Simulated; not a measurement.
# O vacancy in ScOF: how the atoms around it move

An O vacancy in ScOF, a crystal with space group P2₁/c: charge state +1, in a supercell of 23 atoms whose total spin moment was set to 1 μB. The atoms were relaxed with LDA.

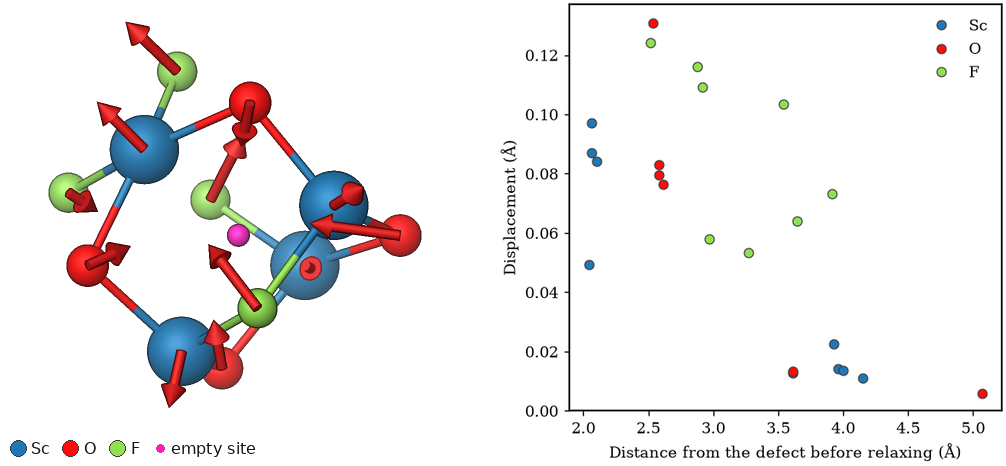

Left: the surroundings of the defect before relaxing, with arrows 11 times as long as the displacements. Right: how far each atom moves.

The nearest neighbours of the empty site are four Sc. Their distance from it grows from 2.07 to 2.14 Å on average. The largest displacement is 0.13 Å; beyond 3.3 Å, half the shortest distance between a defect and its periodic image, no atom moves by more than 0.11 Å.

Run time: 10 s on 4 threads of Intel Xeon Platinum 8175M at 2.50GHz (Skylake/Cascade Lake), shared host (relaxation of atoms, LDA, spin-polarised, Sc8O7F8, 23 atoms, charge +1, k-mesh 1×1×1, cutoff 420 eV).
